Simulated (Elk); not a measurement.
**Collinear magnetic orders of FeP with Elk**

A self-consistent run ends on one state, which hangs on the start. Several orders of FeP are started in Elk and their energies compared.

Main program and level: Elk 11.2.3 (patched build); PBE; all-electron APW+lo, Dirac cores, scalar-relativistic bands.

Experimental background.

For FeP, MnP-type orthorhombic, helimagnetic (earlier literature work), “Anisotropic hyperfine interactions in FeP studied by 57Fe Mossbauer spectroscopy and 31P NMR” (2015, arxiv:1509.06953) quotes earlier work: moment (Fe2 moment in the two-site helical model) 0.46 μB [literature value from one of two magnetic models that the neutron data could not …].

Most raw output is cut from this account.

## (1) The structure

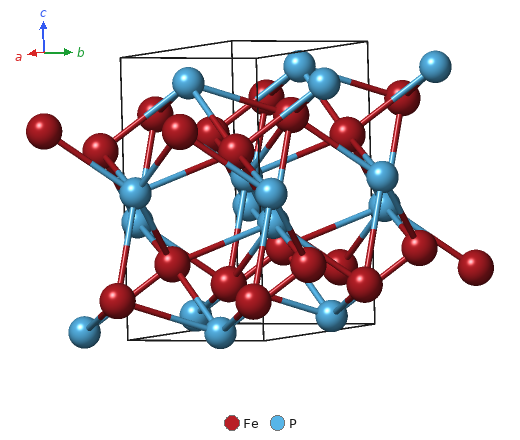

The cell as given, slightly off an axis (iron red, phosphorus blue). 2×2×1 cells are drawn. Some periodic images of atoms are drawn too.

## (2) Run 1 (ferro ++++)

Parallel moments need no larger cell; this start tests for a ferromagnetic state only.

Moments are seeded by fields in the spheres (the last three columns under atoms), set against the wanted direction and reduced each loop.

File elk.in:

```
tasks
  0
  33
  73

xctype
  20

rgkmax
  7.0

nempty
  8

swidth
  0.001837

reducebf
  0.5

epsengy
  1e-05

maxscl
  100

lmaxi
  3

spinpol
  .true.

sppath
  './'

avec
  9.80200940843 0.00000000000 0.00000000000
  0.00000000000 5.84492290347 0.00000000000
  0.00000000000 0.00000000000 10.94718343996

atoms
  2
  'Fe.in'
  4
  0.9950000000 0.7500000000 0.2000000000   0.000000 0.000000 -0.140000
  0.0050000000 0.2500000000 0.8000000000   0.000000 0.000000 -0.140000
  0.5050000000 0.2500000000 0.7000000000   0.000000 0.000000 -0.140000
  0.4950000000 0.7500000000 0.3000000000   0.000000 0.000000 -0.140000
  'P.in'
  4
  0.8100000000 0.7500000000 0.5700000000   0.000000 0.000000 0.000000
  0.1900000000 0.2500000000 0.4300000000   0.000000 0.000000 0.000000
  0.6900000000 0.2500000000 0.0700000000   0.000000 0.000000 0.000000
  0.3100000000 0.7500000000 0.9300000000   0.000000 0.000000 0.000000

ngridk
  8 12 6

plot3d
  0 0 0
  1 0 0
  0 1 0
  0 0 1
  26 16 29
```

The run is started by

```bash
> OMP_NUM_THREADS=16 elk
```

Run time: 8.9 min. Hardware: 16 threads of Arm Neoverse V1, shared host; peak memory 1.9 GiB.

Spin moment in the muffin-tin sphere by atom:

| atom | spin moment in the muffin-tin sphere (μB) |
| --- | --- |
| Fe1 | 0.464 |
| Fe2 | 0.464 |
| Fe3 | 0.464 |
| Fe4 | 0.464 |
| P5 | -0.022 |
| P6 | -0.022 |
| P7 | -0.022 |
| P8 | -0.022 |

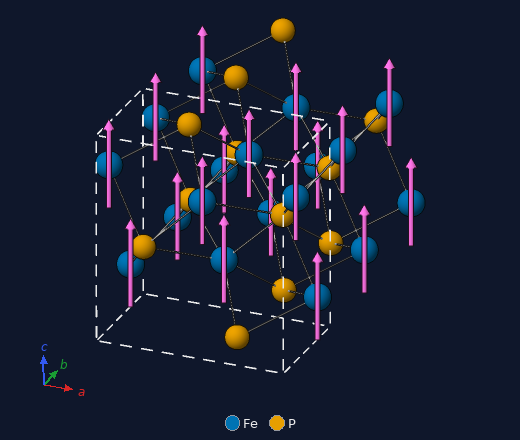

Spin moment in the muffin-tin sphere as arrows, the longest 0.464 μB. Up and down stand for the sign. Arrows give size and sign along the axis of quantisation, drawn up and down the page. 1×3×1 cells are drawn. Some periodic images of atoms are drawn too.

Numbers from this step:

* density of states at the Fermi level: 3.752 states/eV/cell
* moment between the spheres: -0.0504 μB
* magnetization: 1.717 μB
* final state: ferromagnetic

After 20 cycles the largest moment stands at 0.464 μB.

## (3) Run 2 (antiferro +-+-)

Reversing part of the moments tests the sign of the couplings between them.

elk.in, as its differences from that of step 2:

```diff
@@ -2,4 +2,2 @@
   0
-  33
-  73
 
@@ -45,5 +43,5 @@
   0.9950000000 0.7500000000 0.2000000000   0.000000 0.000000 -0.140000
-  0.0050000000 0.2500000000 0.8000000000   0.000000 0.000000 -0.140000
+  0.0050000000 0.2500000000 0.8000000000   0.000000 0.000000 0.140000
   0.5050000000 0.2500000000 0.7000000000   0.000000 0.000000 -0.140000
-  0.4950000000 0.7500000000 0.3000000000   0.000000 0.000000 -0.140000
+  0.4950000000 0.7500000000 0.3000000000   0.000000 0.000000 0.140000
   'P.in'
@@ -57,8 +55 @@
   8 12 6
-
-plot3d
-  0 0 0
-  1 0 0
-  0 1 0
-  0 0 1
-  26 16 29
```

The run is started by

```bash
> OMP_NUM_THREADS=16 elk
```

Elapsed: 8.3 min, on 16 threads; peak memory 1.9 GiB.

Spin moment in the muffin-tin sphere by atom:

| atom | spin moment in the muffin-tin sphere (μB) |
| --- | --- |
| Fe1 | 0.726 |
| Fe2 | -0.726 |
| Fe3 | 0.726 |
| Fe4 | -0.726 |
| P5 | 0.000 |
| P6 | 0.000 |
| P7 | 0.000 |
| P8 | 0.000 |

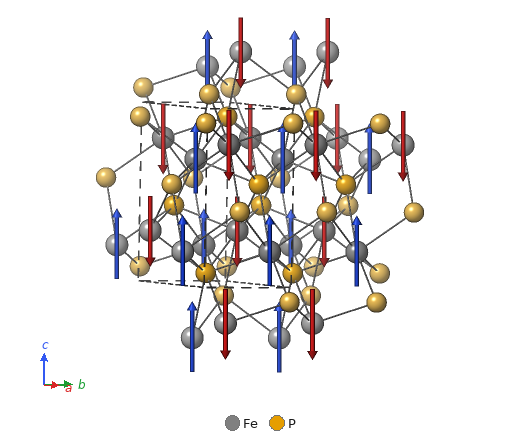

Spin moment in the muffin-tin sphere as arrows, the longest 0.726 μB. Up and down stand for the sign. Arrows give size and sign along the axis of quantisation, drawn up and down the page. The two directions have two colours. 1×2×1 cells are drawn. Some periodic images of atoms are drawn too.

This step gave:

```yaml
density_of_states_at_the_fermi_level: 1.915 states/eV/cell
moment_between_the_spheres: 0 μB
magnetization: 0 μB
final_state: antiferromagnetic
```

It lies 17.5 meV a seeded atom under the first start, and its largest moment is 0.726 μB against 0.464 μB.

## (4) Start 3: no spin polarisation

This run holds no moments, which gives a state to set the others against.

elk.in, as its differences from that of step 3:

```diff
@@ -15,5 +15,2 @@
 
-reducebf
-  0.5
-
 epsengy
@@ -26,5 +23,2 @@
   3
-
-spinpol
-  .true.
 
@@ -42,6 +36,6 @@
   4
-  0.9950000000 0.7500000000 0.2000000000   0.000000 0.000000 -0.140000
-  0.0050000000 0.2500000000 0.8000000000   0.000000 0.000000 0.140000
-  0.5050000000 0.2500000000 0.7000000000   0.000000 0.000000 -0.140000
-  0.4950000000 0.7500000000 0.3000000000   0.000000 0.000000 0.140000
+  0.9950000000 0.7500000000 0.2000000000   0.000000 0.000000 0.000000
+  0.0050000000 0.2500000000 0.8000000000   0.000000 0.000000 0.000000
+  0.5050000000 0.2500000000 0.7000000000   0.000000 0.000000 0.000000
+  0.4950000000 0.7500000000 0.3000000000   0.000000 0.000000 0.000000
   'P.in'
```

The run is started by

```bash
> OMP_NUM_THREADS=16 elk
```

It took 54 s on 16 threads; peak memory 0.65 GiB.

Read from the output:

```
density of states at the Fermi level : 8.569 states/eV/cell
final state                          : non-magnetic (no spin polarisation)
```

It lies 26.5 meV a seeded atom over the first start.

## (5) Energies of the orders

These are free energies at a smearing of 0.05 eV, so its entropy term is in the differences. They are divided by the number of seeded atoms, so that cells of unlike size compare.

Orders:

| start | final state | typed order kept | energy over the lowest (meV a seeded atom) | largest sphere moment (μB) | net moment (μB a primitive cell) | DOS at the Fermi level (states/eV a primitive cell) | mesh matched | CPU time (s) |
| --- | --- | --- | --- | --- | --- | --- | --- | --- |
| ferro ++++ | ferromagnetic | yes | 17.51 | 0.4635 | 1.717 | 3.752 | yes | 8207 |
| antiferro +-+- | antiferromagnetic | yes | 0 | 0.7265 | 0 | 1.915 | yes | 7529 |
| no spin polarisation | non-magnetic | - | 44.04 | 0 | 0 | 8.569 | yes | 832.9 |

## (6) What came out

```json
{"lowest state found": "antiferromagnetic (typed antiferro +-+-)", "largest site moment": "0.726 μB", "next state": "ferromagnetic, 17.5 meV a seeded atom higher", "energy gained by spin polarisation": "44.0 meV a seeded atom"}
```

**Reading.** The lowest state found is antiferromagnetic, reached from the start antiferro +-+-, with moments up to 0.726 μB. The next state costs 18 meV a seeded atom. Only 3 starts are shown; other collinear patterns, canted and longer-period orders are not. Computed site moments are spin alone, inside the muffin-tin sphere; measured ones also hold the orbital part and what lies outside the sphere, and fluctuations can lower them.

Calculation against experiment:

| quantity | measured | PBE |
| --- | --- | --- |
| moment (Fe) (μB) | 0.46 | 0.73 (+57.9 %) |

Measured values from arxiv:1509.06953 (2015).

How well it matches: The moment is off by +57.9 %. No cell relaxation is part of this session.

[Logs and program files are shortened in this print: banners, set-up blocks, solver, clock and traceback lines can be left out without a mark of their own.]

[Logs are printed without paths, hosts, clocks, repeated set-up lines and the standing remarks that a program may print on its own settings, such as how far it seeks lower states.]

[Hosts, paths, dates, database ids (printed as entryN), source tags and the programs' standing remarks are cut or masked in the printed files.]

[Where a cell is said to come from a database of computed structures, the database is the Materials Project.]
